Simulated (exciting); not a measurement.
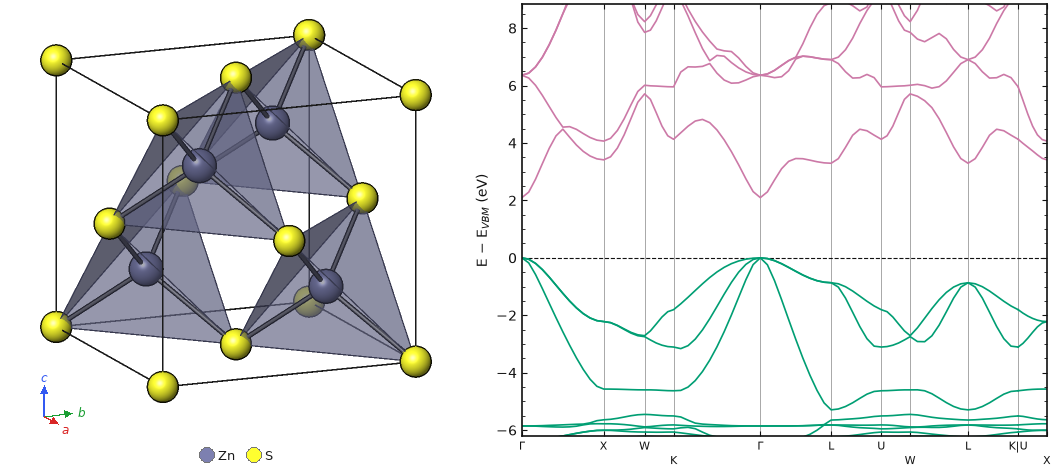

Band structure, beside the structure. Energies are counted from the top of the valence band.

Structure: zincblende ZnS, space group F-43m, 2 atoms in the primitive cell; cubic a = 5.404 Å.

Level of theory: PBE, all-electron LAPW+lo, shipped species files, valence relativity iora*, collinear spin, ferromagnetic start that ends with little or no moment, no spin-orbit coupling, 5×5×5 k mesh, Gaussian smearing of 0.14 eV; code exciting sodium.

What does the band structure say about the gap?

The material is gapped. The gap along this path is 2.10 eV and direct: both edges lie at Γ.

How much do the top valence band and the lowest conduction band disperse along the path?

The top valence band spans 2.7 eV and the lowest conduction band 3.6 eV.

What are the direct gaps at L, U and X?

The direct gaps are 4.16 eV at L, 5.94 eV at U and 5.63 eV at X.

How many bands meet at the valence-band top?

Three bands meet at the valence-band top at Γ: it is triply degenerate (spin aside).

LDA, GGA and most meta-GGA functionals understate gaps.

Cost: the PBE band structure behind this (2 atoms in its input) took 87 s of wall time on one thread of Arm Neoverse V1. Command: `OMP_NUM_THREADS=1 exciting_smp`. The host was shared, so the time is rough.
